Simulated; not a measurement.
# Zn₃Sb₄O₆F₆: density of states, PBE and r²SCAN

Zn₃Sb₄O₆F₆, cubic, space group I4̄3m (No. 217); a = 8.129 Å. The same cell was run with PBE and r²SCAN. Each set counts from its own valence-band top. Curves are smoothed (Gaussian, σ = 0.1 eV).

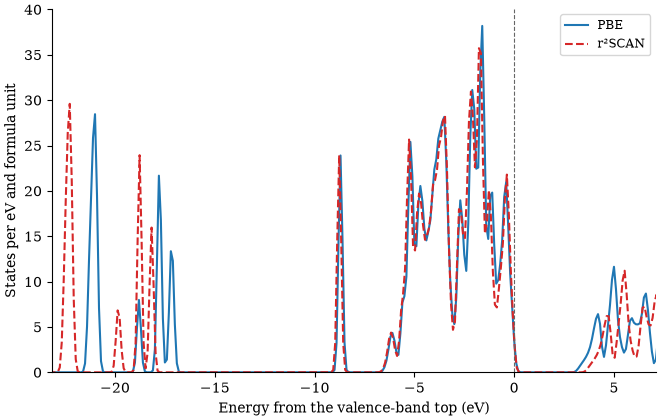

Means are taken over the group of filled bands that holds most of a shell.

| level | gap (eV) | mean energy of filled F 2s (eV) | mean energy of filled F 2p (eV) |
| --- | --- | --- | --- |
| PBE | 3.10 | −21.07 | −2.65 |
| r²SCAN | 3.57 | −22.32 | −2.76 |

The gap is 0.47 eV wider with r²SCAN. Counted from the valence-band top, the filled F 2s states lie at −21.07 eV on average with PBE and at −22.32 eV with r²SCAN.

Spin–orbit coupling is left out; with Sb it would split and shift some states.

Unless a measurement is named, the values are calculated.

Wall times of the underlying runs (SCF, bands and DOS, Zn3Sb4O6F6, 19 atoms, k-mesh 4×4×4, dense mesh 8×8×8), all on 4 threads of Intel Xeon Platinum 8581C at 2.30GHz (Emerald Rapids), shared host:

| level | cutoff | wall time |
| --- | --- | --- |
| PBE | 420 eV | 60 s |
| r2SCAN | 500 eV | 89 s |
